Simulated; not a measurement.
## Single-point calculation of ScTlP2S7

ScTlP2S7 (C2, 11 atoms in the cell), computed with DFT r2SCAN, scalar-relativistic, plane waves, PAW, no spin polarisation.

The structure derives from a Materials Project entry. Figures and captions count atoms from 1; the log counts them from 0 in places.

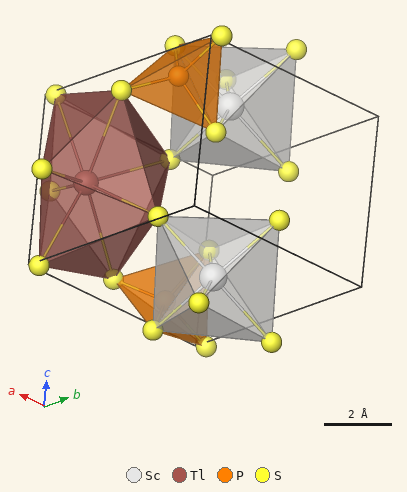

Fig. 1: The structure as given in the input (polyhedral view of the cell of the calculation, seen at an oblique angle; polyhedra are completed across the faces of the cell).

### Input file
```yaml
crystal:
  lattice:
    - [4.373977, -5.032658, 0.0]
    - [4.373977, 5.032658, 0.0]
    - [-1.033131, 0.0, 6.461142]
  atoms:
    - { symbol: Sc, position: [0.445347, 0.554653, 0.0] }
    - { symbol: Tl, position: [0.852834, 0.147166, 0.5] }
    - { symbol: P, position: [0.294122, 0.104433, 0.088713] }
    - { symbol: P, position: [0.895567, 0.705878, 0.911287] }
    - { symbol: S, position: [0.307502, 0.361475, 0.290001] }
    - { symbol: S, position: [0.638525, 0.692498, 0.709999] }
    - { symbol: S, position: [0.81988, 0.583098, 0.167665] }
    - { symbol: S, position: [0.416902, 0.18012, 0.832335] }
    - { symbol: S, position: [0.968064, 0.031936, 0.0] }
    - { symbol: S, position: [0.399054, 0.882717, 0.241745] }
    - { symbol: S, position: [0.117283, 0.600946, 0.758255] }
basis:
  ecutwfc: 500
kpoints:
  mp_grid: { grid: [4, 4, 4] }
hamiltonian:
  xc: r2scan
scf:
  occupations: { method: gaussian, width: 0.1 }
output:
  forces: true
  stress: true
  eigenvalues: true
```

Launch command:
```bash
dft run input.yaml --threads 2 --pin off --max-ram 5120MiB --backend cpu --events-out ev --progress --plain --runs-dir out
```

### What the program printed
```
Engine: dft, x86_64-unknown-linux-gnu
Pseudopotentials: kind: paw
Pseudopotential: Sc, paw, valence charge 11, recommended cutoff 500 eV (meta_gga), Sc.paw
Pseudopotential: Tl, paw, valence charge 13, recommended cutoff 500 eV (meta_gga), Tl.paw
Pseudopotential: P, paw, valence charge 5, recommended cutoff 500 eV (meta_gga), P.paw
Pseudopotential: S, paw, valence charge 6, recommended cutoff 500 eV (meta_gga), S.paw
Functional definition: r2SCAN
  parameter k0 = 0.174
  parameter k1 = 0.065
  parameter a1 = 4.9479
  exchange = r2scan_x(k0 = k0, k1 = k1, a1 = a1)
  correlation = r2scan_c
Crystal: 11 atoms, lattice volume = 284.455 Å³
Basis set: ecut = 500 eV, 7203 PW (Γ), exchange–correlation on 200×200×192 points (64 copies of the dense FFT grid, shifted against one another)
Bands: 49, of which v1, the nominal top of the filled ones, is band 38 counted from 1 (37 counted from 0)
Symmetry: 2 space group operations
Space group: C2 (ITA 5), of the structure as read, at distance tolerance 6.6e-5 Å
k-points: 24 of 64 (time reversal used)
Non-local potential: Sc, projectors of the file, l = 0: 3, l = 1: 2, l = 2: 3, l = 3: 1
Non-local potential: Tl, projectors of the file, l = 0: 2, l = 1: 2, l = 2: 2, l = 3: 1
Non-local potential: P, projectors of the file, l = 0: 2, l = 1: 2, l = 2: 2
Non-local potential: S, projectors of the file, l = 0: 2, l = 1: 2, l = 2: 2
PAW form: soft (Blöchl's): semilocal exchange-correlation on the pseudo side does not see the compensation charge
PAW frozen core: Sc, regenerated for the run's functional (the file was generated under x = pbe(κ = 0.804, μ = 0.2195149727645171), c = pbe(β = 0.06672455060314922))
PAW frozen core: Tl, regenerated for the run's functional (the file was generated under x = pbe(κ = 0.804, μ = 0.2195149727645171), c = pbe(β = 0.06672455060314922))
PAW frozen core: P, regenerated for the run's functional (the file was generated under x = pbe(κ = 0.804, μ = 0.2195149727645171), c = pbe(β = 0.06672455060314922))
PAW frozen core: S, regenerated for the run's functional (the file was generated under x = pbe(κ = 0.804, μ = 0.2195149727645171), c = pbe(β = 0.06672455060314922))
PAW one-centre angular grid: Sc, 590 points (default); XC on 160 Gauss nodes
PAW one-centre angular grid: Tl, 590 points (default); XC on 160 Gauss nodes
PAW one-centre angular grid: P, 302 points (default); XC on 160 Gauss nodes
PAW one-centre angular grid: S, 302 points (default); XC on 160 Gauss nodes
Initial density: superposition of atomic densities (neutral atoms: chi_scale 0, normalization atom), corrected by the library's trained network
Initial wavefunctions: pseudopotential atomic-orbital guess
Functional: x = r2scan, c = r2scan; τ floored in thin density (d = 2e-4 eV/Å³)
SCF iter   1: F=—  HF=-21466.913456 eV  |F-HF|=—  |Δ(HF+E_count)|=         —  Δρ=6.40e-3  dr2=1.67e-1  dr2_τ=1.44e-1  ethr=1.77e-3  ⟨swp⟩=7.3  Hψ=5502  notcnv=0
preconditioner: auto → Resta (q_TF=auto, 2.190 Å⁻¹)  ε∞=4.1  [insulator: Δε(μ)=2.431 eV  Ē_g=10.326 eV  σ=0.100 eV  W_gap=1.00  n_scr=48 (ndim 8)  ℏωp=18.2 eV  f_vac=0.030  D(μ)=0.00/eV (n_scr^D=0)  ε∞_Penn≈4.1]
SCF iter   2: F=—  HF=-21466.981313 eV  |F-HF|=—  |Δ(HF+E_count)|=   6.79e-2  Δρ=2.80e-3  dr2=1.71e-2  dr2_τ=1.57e-3  ethr=2.20e-4  ⟨swp⟩=2.0  Hψ=2383  notcnv=0  defer=137
SCF iter   3: F=—  HF=-21466.977092 eV  |F-HF|=—  |Δ(HF+E_count)|=   4.22e-3  Δρ=1.04e-3  dr2=2.43e-3  dr2_τ=1.61e-4  ethr=2.25e-5  ⟨swp⟩=2.8  Hψ=1924  notcnv=0  defer=89
automatic band count: iteration 3 solves 47 bands in place of 49: the levels show a gap, and the empty bands left out lie too high to hold charge; the band table lists the bands solved (type scf.n_extra_bands for more)
SCF iter   4: F=—  HF=-21466.977044 eV  |F-HF|=—  |Δ(HF+E_count)|=   4.78e-5  Δρ=1.78e-4  dr2=9.69e-5  dr2_τ=1.62e-5  ethr=3.19e-6  ⟨swp⟩=2.7  Hψ=2055  notcnv=0  defer=89
SCF iter   5: F=—  HF=-21466.977269 eV  |F-HF|=—  |Δ(HF+E_count)|=   2.25e-4  Δρ=4.72e-5  dr2=1.12e-5  dr2_τ=3.65e-7  ethr=1.28e-7  ⟨swp⟩=2.5  Hψ=1844  notcnv=0  defer=89
SCF iter   6: F=—  HF=-21466.977275 eV  |F-HF|=—  |Δ(HF+E_count)|=   5.39e-6  Δρ=1.36e-5  dr2=1.06e-6  dr2_τ=4.86e-8  ethr=1.47e-8  ⟨swp⟩=2.6  Hψ=1783  notcnv=0  defer=89
SCF iter   7: F=—  HF=-21466.977275 eV  |F-HF|=—  |Δ(HF+E_count)|=   3.57e-7  Δρ=5.55e-6  dr2=2.08e-7  dr2_τ=9.33e-9  ethr=1.39e-9  ⟨swp⟩=2.2  Hψ=1715  notcnv=0  defer=89
SCF iter   8: F=-21466.977275 eV  HF=-21466.977275 eV  |F-HF|=3.90e-9  |Δ(HF+E_count)|=   4.40e-9  Δρ=1.68e-6  dr2=1.62e-8  dr2_τ=9.76e-10  ethr=1.32e-10  ⟨swp⟩=11.6  Hψ=5462  notcnv=0
SCF 1 converged in 8 iterations: F = -21466.977275 eV  dr2 = 1.62e-8
  greatest PAW one-centre occupation: 0.998 electrons in one spin orbital (limit 2), on the Sc atom at site 0 (counted from 0), in its partial waves of l = 0
SCF converged after 8 iterations
Free energy (F): -21466.977275 eV
Harris-Foulkes:  -21466.977275 eV  (|F-HF|=3.90e-9)
Internal energy: -21466.977275 eV  (E = F + TS)
E sigma→0 (E₀):  -21466.977275 eV
Fermi energy:    4.675384 eV
--- Per-component energies (eV) ---
  E_band       = -429.865830
  E_kinetic    = 1483.096884
  E_local      = -3790.847528  (includes V_loc(G=0)·N_el)
  E_nonlocal   = 658.519940
  E_hartree    = 1349.656854
  E_xc         = -1079.443691
  E_vxc        = -1094.471857  (∫ρ·V_xc dr)
  E_paw        = -16569.418809  (= ΣΔE_a)
  E_vpaw       = -445.962294  (= ΣTr[D̂ρ^β])
  E_aug_tail   = 0.000030  (compensation charges beyond the density's cutoff)
  E_vtau       = 60.481353  (kinetic-family band-sum trace: ∫τ·v_τ [+ j·A + Jᵃ·Aᵃ] dr)
  E_ewald      = -3518.392171
  E_core_change = -0.148782  (= ΣΔE_core)
  E_smearing   = -0.000000  (= −TS)
  E_closure    = -0.000000  (closes the sum)
  Σ components = -21466.977275   (vs F -21466.977275, Δ=0.00e0)
--- Forces (eV/Å), atoms counted from 1 ---
  atom   1  Sc     0.00000000     0.06484003     0.00000000
  atom   2  Tl     0.00000000    -0.00828587    -0.00000000
  atom   3  P     -0.02795181     0.03411160     0.07983851
  atom   4  P      0.02795181     0.03411160    -0.07983851
  atom   5  S     -0.07390208    -0.14016950    -0.15823715
  atom   6  S      0.07390208    -0.14016950     0.15823715
  atom   7  S      0.03034835    -0.01427146    -0.08690379
  atom   8  S     -0.03034835    -0.01427146     0.08690379
  atom   9  S      0.00000000    -0.17363335     0.00000000
  atom  10  S      0.13061646     0.17886217    -0.16671517
  atom  11  S     -0.13061646     0.17886217     0.16671517
  max |Σ_I F_I| component: 1.36e-5 eV/Å
--- Stress (GPa, compression-positive) ---
       -0.957213       0.000000       0.094589
        0.000000      -1.390315       0.000000
        0.094588       0.000000      -1.189805
  P = ⅓ Tr σ = -1.1791 GPa (-11.791 kbar)
--- Band table (eV; the first three rows and the last of 24) ---
  k-point 0: bands = ["-47.4362", "-25.0732", "-25.0697", "-25.0405", "-12.5068", "-11.6755", "-9.4876", "-9.0019", "-8.9794", "-8.8445", "-8.8365", "-7.0993", "-7.0961", "-7.0711", "-7.0430", "-7.0351", "-4.8852", "-4.5331", "-1.9139", "-1.5739", "-1.3854", "-1.2251", "-0.5382", "-0.4047", "-0.0997", "1.0601", "1.1828", "1.3254", "1.4194", "2.0869", "2.2916", "2.3464", "2.4213", "2.8043", "2.8630", "2.8885", "3.1949", "3.4521", "5.8408", "6.2152", "6.6217", "6.9122", "7.1066", "8.0150", "8.0838", "8.1146", "8.4758"]
  k-point 1: bands = ["-47.4362", "-25.0732", "-25.0697", "-25.0405", "-12.4944", "-11.6777", "-9.4677", "-9.0554", "-8.9926", "-8.8487", "-8.8351", "-7.0980", "-7.0928", "-7.0688", "-7.0439", "-7.0401", "-4.9601", "-4.3396", "-1.9602", "-1.4906", "-1.3780", "-1.2185", "-0.6503", "-0.5079", "-0.1656", "0.9990", "1.2631", "1.4359", "1.5379", "2.1045", "2.2389", "2.3409", "2.4979", "2.7797", "2.8319", "2.9874", "3.1120", "3.4063", "5.8262", "6.2717", "6.7553", "7.0669", "7.1307", "7.8007", "7.9240", "8.1305", "8.2601"]
  k-point 2: bands = ["-47.4362", "-25.0732", "-25.0697", "-25.0405", "-12.4817", "-11.6802", "-9.4430", "-9.1107", "-9.0049", "-8.8606", "-8.8294", "-7.0969", "-7.0891", "-7.0646", "-7.0513", "-7.0409", "-4.9947", "-4.1839", "-2.0033", "-1.4160", "-1.3633", "-1.0671", "-1.0267", "-0.4753", "-0.2151", "1.0238", "1.4307", "1.4672", "1.5780", "2.0270", "2.1076", "2.3646", "2.5222", "2.7485", "2.7701", "3.0206", "3.1589", "3.5276", "5.8756", "6.2758", "6.8636", "7.0094", "7.4776", "7.7615", "7.7951", "7.8085", "8.0732"]
  k-point 23: bands = ["-47.4362", "-25.0732", "-25.0698", "-25.0407", "-12.3991", "-11.6968", "-9.4389", "-9.2202", "-9.0151", "-8.9454", "-8.9300", "-7.0939", "-7.0939", "-7.0694", "-7.0467", "-7.0447", "-4.7445", "-3.6729", "-2.0134", "-1.7389", "-1.2172", "-1.1640", "-0.9359", "-0.3679", "-0.0727", "0.7197", "1.1739", "1.2655", "1.4818", "1.8751", "2.0417", "2.3490", "2.5158", "2.6112", "2.8113", "2.9921", "3.2374", "3.2828", "6.4722", "6.6234", "6.7423", "7.0723", "7.0740", "7.6834", "7.8034", "7.9621", "8.0632"]
```

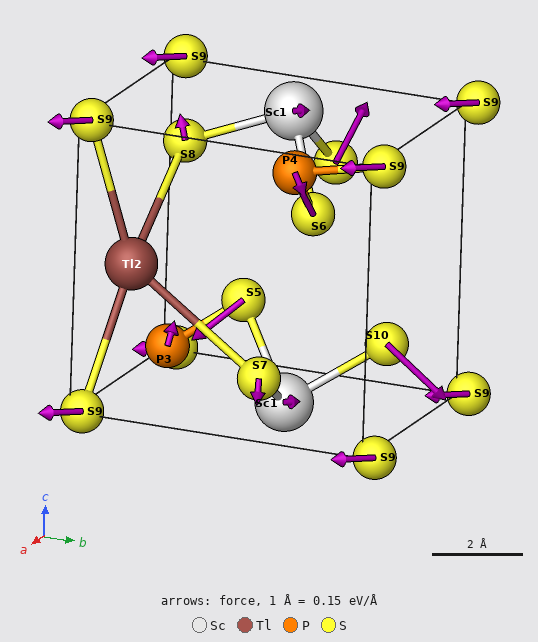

Fig. 2: Forces on the atoms as pink arrows (ball-and-stick view of the cell of the calculation, seen slightly off an axis; atoms are numbered from 1 in the order of the input); the smallest are left out. The largest act on S10, S11 (0.28 eV/Å); S5, S6 (0.22 eV/Å); S9 (0.17 eV/Å); S7, S8 (0.09 eV/Å), among others. The geometry is not a stationary point of this energy.

### Results in brief

```tsv
quantity	value
outcome	converged
space group (tolerance 0.01 Å)	C2 (5)
electrons treated	76
free energy	−21466.9773 eV
Fermi energy	4.675 eV
gap on the k-point mesh	2.30 eV
pressure	−1.18 GPa
largest force (length of the vector)	0.277 eV/Å
hardware	2 threads of INTEL XEON PLATINUM @ 2.10GHz (Emerald Rapids), 24 GiB of memory available, shared host
wall time	19 s (CPU time 36 s)
peak memory	1.1 GiB
```

### Remarks

Spin–orbit coupling is left out, which matters for Tl.
